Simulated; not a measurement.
# Single-point calculation, with input and output: AlB$_{2}$H$_{5}$S

The run: single-point calculation of AlB$_{2}$H$_{5}$S. Method and program: RKS B3LYP-D4/def2-TZVPP.

The geometry comes from this level: PBE0-D4/def2-TZVP.

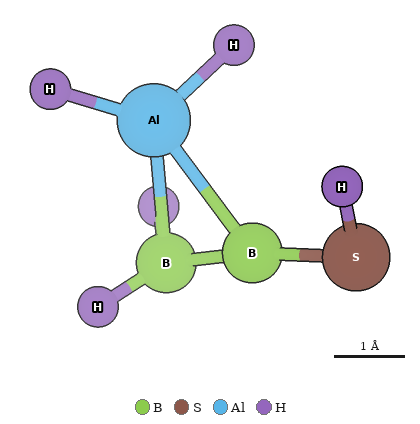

Fig. 1: The structure (ball-and-stick view, seen at a tilt). Sticks mark near contacts. Bond lengths as drawn: Al–B 2.16 to 2.37 Å, Al–H 1.58 to 1.59 Å, B–B 1.53 Å, B–H 1.19 to 1.24 Å, B–S 1.74 Å and H–S 1.35 Å.

Input
```yaml
crystal:
  periodic: [false, false, false]
  atoms:
    - {symbol: B, position_ang: [-1.497556, 0.625885, 0.487266]}
    - {symbol: S, position_ang: [1.015327, 0.273182, 2.537484]}
    - {symbol: B, position_ang: [-0.241223, 0.446313, 1.349752]}
    - {symbol: Al, position_ang: [-0.111080, -0.238992, -0.919487]}
    - {symbol: H, position_ang: [-1.950454, -0.386486, -0.067750]}
    - {symbol: H, position_ang: [-1.905559, 1.677413, 0.093270]}
    - {symbol: H, position_ang: [2.099274, 0.203293, 1.738181]}
    - {symbol: H, position_ang: [-0.173682, 0.391516, -2.371391]}
    - {symbol: H, position_ang: [0.594152, -1.640226, -0.665273]}
basis:
  gaussian: {orbitals: def2-TZVPP}
hamiltonian: {xc: {name: B3LYP}, dispersion: d4}
```

Hardware: 2 threads of Arm Neoverse V1, 23 GiB of memory available, shared host.

Launched with:
```bash
dft run in.yaml --threads 2 --pin off --events-out ev --progress --plain --max-ram 4352MiB
```

Output
```
Functional definition: B3LYP
  name "B3LYP"
  cite "Stephens, Devlin, Chabalowski & Frisch, J. Phys. Chem. 98, 11623 (1994) doi:10.1021/j100096a001"
  cite "Becke, Phys. Rev. A 38, 3098 (1988) doi:10.1103/PhysRevA.38.3098"
  cite "Lee, Yang & Parr, Phys. Rev. B 37, 785 (1988) doi:10.1103/PhysRevB.37.785"
  cite "Vosko, Wilk & Nusair, Can. J. Phys. 58, 1200 (1980) doi:10.1139/p80-159"
  parameter a0 = 0.2
  parameter ax = 0.72
  parameter ac = 0.81
  exchange = (1 - a0 - ax)*slater_x + ax*b88_x + a0*exact_x
  correlation = (1 - ac)*vwn_rpa_c + ac*lyp_c
1222 factors; their error is unknown
mean field evaluation 1: about -18860.9044 eV, gradient 4.6e1 eV
mean field evaluation 2: about -18851.1421 eV, gradient 6.6e1 eV
mean field evaluation 4: about -18867.8010 eV, gradient 5.0e0 eV
mean field evaluation 8: about -18867.8662 eV, gradient 2.7e-1 eV
mean field evaluation 16: about -18867.8663 eV, gradient 4.2e-5 eV
mean field -18867.86633962 eV, -693.3812988818 hartree, gradient 4.2e-5 eV, S^2 0.000000; 0 other end points of the search recorded, 0 dependent functions left out
reference -18867.86663062 eV, -693.3813095759 hartree; 22, 22 occupied and 194, 194 virtual orbitals, 1222 factors
Total energy: -18868.18420673 eV, -693.3929802828 hartree
```

Results in brief

- outcome: converged
- total energy: −18868.1842 eV
- mean-field energy: −18867.8666 eV
- dispersion energy: −0.3176 eV
- SCF solution under orbital rotations: stable
- wall time: 3.5 s (CPU time 6.7 s)
- peak memory: 0.43 GiB
